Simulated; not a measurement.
# TiS2 (model structure): convergence and level of theory in optics, part 2 of 2

Settings are changed, step by step, from a base run on TiS2 (model structure). The structure is a model built here, which may or may not match a known phase.

DFT, PBE, plane-wave PAW, default files, scalar-relativistic, independent-particle optical response without local fields.

So far. Step 4 (Coarser mesh, 12×12×1): The strongest peak stays at 1.55 eV, in 68 % of the base run's time. Step 6 (Functional PBEsol): The strongest peak goes from 1.55 to 1.51 eV, at about the same cost.

## (7) Uniaxial strain, x +6.0 %

Deforming the cell changes overlaps and with them gaps and oscillator strengths.

This step: DFT, PBE, plane-wave PAW, default files, scalar-relativistic, independent-particle optical response without local fields.

Input file input.yaml:

```yaml
crystal:
  lattice:
    - [3.5623491152, 2.8e-09, 0.0]
    - [-1.7811745602, 2.9104573862, 0.0]
    - [0.0, 0.0, 41.2126579198]
  atoms:
    - { symbol: Ti, position: [0.0, 0.0, 0.2303724956] }
    - { symbol: Ti, position: [0.6666666667, 0.3333333333, 0.3692210637] }
    - { symbol: S, position: [0.6666666667, 0.3333333333, 0.2649985346] }
    - { symbol: S, position: [0.3333333333, 0.6666666667, 0.1954170689] }
    - { symbol: S, position: [0.0, 0.0, 0.4040786219] }
    - { symbol: S, position: [0.3333333333, 0.6666666667, 0.3344484641] }
  periodic: [true, true, false]
kpoints:
  mp_grid: { grid: [12, 12, 1] }
scf:
  occupations: { method: fermi_dirac, width: 0.1 }
hamiltonian:
  xc: pbe
  pseudopotentials: { kind: paw }
output:
  optics:
    e_range: [0, 12]
    de: 0.05
    sigma: 0.1
    drude_damping: 0.05
    nscf_kmesh: { grid: [16, 16, 1] }
    bands: { spectra_wanted_up_to: 12 }
```

Started as:

```
$ dft run input.yaml --threads 4 --pin off --max-ram 8192MiB --backend cpu --events-out ev --progress --plain --runs-dir out
```

Numbers of over 12 decimals in the logs are rounded to 6 here.

The program printed:

```text
[...]
Crystal: 6 atoms, lattice volume = 427.296 Å³
Basis set: ecut = 420 eV, 8341 PW (Γ)
Bands: 30, of which v1, the nominal top of the filled ones, is band 24 counted from 1 (23 counted from 0)
[...]
k-points: 43 of 144 (time reversal used)
[...]
SCF 1 converged in 13 iterations: F = -8615.238161 eV  dr2 = 1.22e-12
[...]
SCF converged after 13 iterations
Free energy (F): -8615.238161 eV
[...]
Fermi energy:    -5.963090 eV
[...]
(head of the table of spectra)
# intraband_term = drude
# n_periodic_directions = 2
[...]
# eps1_interband_at_0_completed(xx yy zz) = 9.089978 11.707599 4.458279
# k_sum = mesh_cells
# eps2_relative_error = 0.0002
# drude_weight_relative_error = 0.0013
# eps1_interband_at_0_relative_error = 0.0037
# f_sum_interband_n_eff(xx yy zz) = 34.102260 34.092148 34.229166
# f_sum_interband_n_eff_momentum_only(xx yy zz) = 37.189429 37.145326 37.418145
# fermi_ev = -5.964256
# fermi_mp_grid = 16 16 1
# fermi_mp_shift = 0 0 0
# occupation_method = fermi_dirac
# smearing_width_ev = 1e-1
# drude_damping_ev = 5e-2
[...]
# drude_plasma_energy_ev(xx yy zz) = 0.774658 0.840537 0.000000
# f_sum_intraband_n_eff(xx yy zz) = 0.185966 0.218941 0.000000
# f_sum_n_eff(xx yy zz) = 34.288226 34.311089 34.229166 of n_electrons = 48.000000
```

The job ended after 3.8 min (4 threads of Intel Xeon Platinum 8559C (Emerald Rapids), shared host; peak memory 3.3 GiB).

This step gave:

* strongest absorbance peak: 3.806 eV
* peak absorbance: 26.18 %
* bands summed: 99
* spectra valid up to: 19.76 eV
* program's estimate of the k-sum error in Im epsilon: 0.02 %
* electrons in the f-sum: 34.29

The atoms keep their fractional positions in the strained cell; they aren't relaxed.

The strongest peak, at 1.55 eV before, now lies at 3.81 eV, at 2.3 times the base run's time.

## (8) Biaxial strain, x +6.0 %, y +6.0 %

input.yaml, as its differences from that of step 7:

```diff
@@ -2,4 +2,4 @@
   lattice:
-    - [3.5623491152, 2.8e-09, 0.0]
-    - [-1.7811745602, 2.9104573862, 0.0]
+    - [3.5623491152, 3.0e-09, 0.0]
+    - [-1.7811745602, 3.0850848294, 0.0]
     - [0.0, 0.0, 41.2126579198]
@@ -14,3 +14,3 @@
 kpoints:
-  mp_grid: { grid: [12, 12, 1] }
+  mp_grid: { grid: [11, 11, 1] }
 scf:
@@ -26,3 +26,3 @@
     drude_damping: 0.05
-    nscf_kmesh: { grid: [16, 16, 1] }
+    nscf_kmesh: { grid: [18, 18, 1] }
     bands: { spectra_wanted_up_to: 12 }
```

The program printed:

```text
[...]
Crystal: 6 atoms, lattice volume = 452.933 Å³
Basis set: ecut = 420 eV, 8747 PW (Γ)
Bands: 30, of which v1, the nominal top of the filled ones, is band 24 counted from 1 (23 counted from 0)
[...]
k-points: 16 of 121 (time reversal used)
[...]
SCF 1 converged in 13 iterations: F = -8615.029582 eV  dr2 = 6.87e-13
[...]
SCF converged after 13 iterations
Free energy (F): -8615.029582 eV
[...]
Fermi energy:    -6.083622 eV
[...]
(head of the table of spectra)
# eps_inf(xx yy zz) = 7.380122 7.380122 3.494014
# eps_inf_bands = all
# eps_inf_summed_bands(xx yy zz) = 7.372247 7.372247 3.485845
# eps_inf_completed(xx yy zz) = 7.380122 7.380122 3.494014
# k_sum = mesh_cells
# eps2_relative_error = 0.0010
# eps_inf_relative_error = 0.0039
# smearing_carriers = left_out (output.optics.smearing_carriers)
# f_sum_n_eff(xx yy zz) = 34.271786 34.271786 34.204541 of n_electrons = 48.000000
# f_sum_n_eff_momentum_only(xx yy zz) = 37.370612 37.370612 37.385718
# n_bands = 102
# n_bands_set_by = photon_energy
# valid_up_to_ev = 21.239355
# evaluated_top_ev = 80.750000
# all_electron_strengths = true
# band_completion = completed
# lanczos_steps = 5
# wanted_up_to_ev = 12.000000
# change_inside_cells = 0.0001 (estimated)
```

It took 95 s on 4 threads; peak memory 2.1 GiB; 5.9 min of CPU time.

Numbers from this step:

* static polarisability along x: 20.92 Å
* onset (0.5 % absorbance, or the direct gap if higher): 0.4935 eV
* strongest absorbance peak: 3.486 eV
* peak absorbance: 25.79 %
* least direct gap on the mesh: 0.4935 eV
* bands summed: 102
* spectra valid up to: 21.24 eV
* program's estimate of the k-sum error in Im epsilon: 0.1 %
* electrons in the f-sum: 34.27

The atoms keep their fractional positions in the strained cell; they aren't relaxed.

The absorbance of the free sheet has structure finer than the step of the table below, so its rows give means over 1 eV, whole bins alone (the curve runs from 0.3 to 12 eV). Peaks (eV: height): base run 1.6: 28.0, 4.2: 27.2, 5.2: 23.8, 8.2: 15.2, 10.2: 23.9; biaxial strain, x +6.0 %, y +6.0 % 1.7: 25.3, 3.5: 25.7, 7.0: 10.6, 9.9: 22.2.

The runs together. The absorbance of the free sheet by photon energy; means over each step:

```
photon energy (eV)  base run (%)  biaxial strain, x +6.0 %, y +6.0 % (%)
                 1          9.20                                    7.83
                 2          13.6                                    14.3
                 3          10.0                                    15.6
                 4          21.1                                    21.3
                 5          20.8                                    15.1
                 6          13.3                                    7.26
                 7          6.86                                    6.22
                 8          9.35                                    8.10
                 9          15.8                                    18.9
                10          22.4                                    20.7
                11          21.6                                    19.7
```

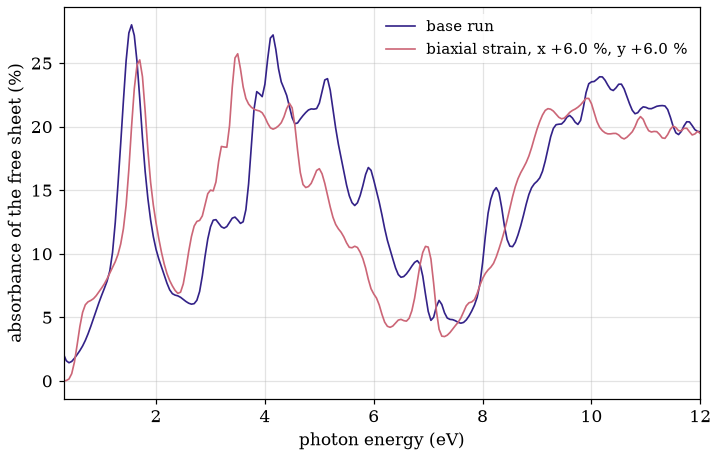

Absorbance of the free sheet against photon energy.

The strongest peak, at 1.55 eV before, now lies at 3.49 eV (another peak of like height takes the lead), at about the same cost.

## (9) The ladder

Missteps, static runs and runs along another axis are left out of this table.

Times are for 4 threads of Intel Xeon Platinum 8559C (Emerald Rapids), shared host. The series side by side:

```
no.                                 run  strongest absorbance peak (eV)     time  memory (GiB)
  1                            spectrum                           1.547     98 s           2.0
  2               coarser mesh, 12×12×1                           1.547     67 s           2.0
  3                   functional PBEsol                           1.514  1.8 min           2.0
  4           uniaxial strain, x +6.0 %                           3.806  3.8 min           3.3
  5  biaxial strain, x +6.0 %, y +6.0 %                           3.486     95 s           2.1
```

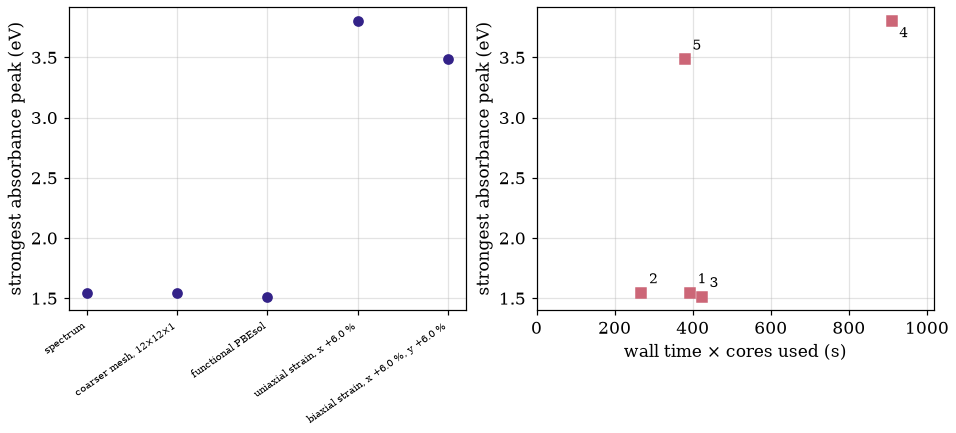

The series as plots; the last panel sets the first result against cost, with the runs numbered as in the table.

## (10) What came out

```json
{
  "strongest absorbance peak": "1.55 eV",
  "peak absorbance": "28.0 %"
}
```

In the base run the highest peak of the absorbance, the carriers’ rise at the lowest energies apart, is 28.0 % of normally incident light, at 1.55 eV (E ∥ x, up to 12 eV). In the base run ε includes the program's bounded estimate of what the bands above those summed add. The carriers' damping of 0.05 eV is typed, not computed; it shapes the response at the lowest energies. The run has no spin polarisation; magnetic order or correlation, untested here, could change the spectrum. In the base run the cell is 41.2 Å high, and the in-plane polarisability is (ε − 1) times that height over 4π; a run in another cell uses its own height. Bands touch or overlap by little at this level, so the carriers are few and their weight hangs on smearing, mesh and functional. The Fermi-Dirac width of 0.1 eV acts as an electron temperature of 1200 K in the carriers' term.

[Logs are printed without paths, hosts, clocks, repeated set-up lines and the standing remarks that a program may print on its own settings, such as how far it seeks lower states.]

[Hosts, paths, dates, database ids (printed as entryN), source tags and the programs' standing remarks are cut or masked in the printed files.]
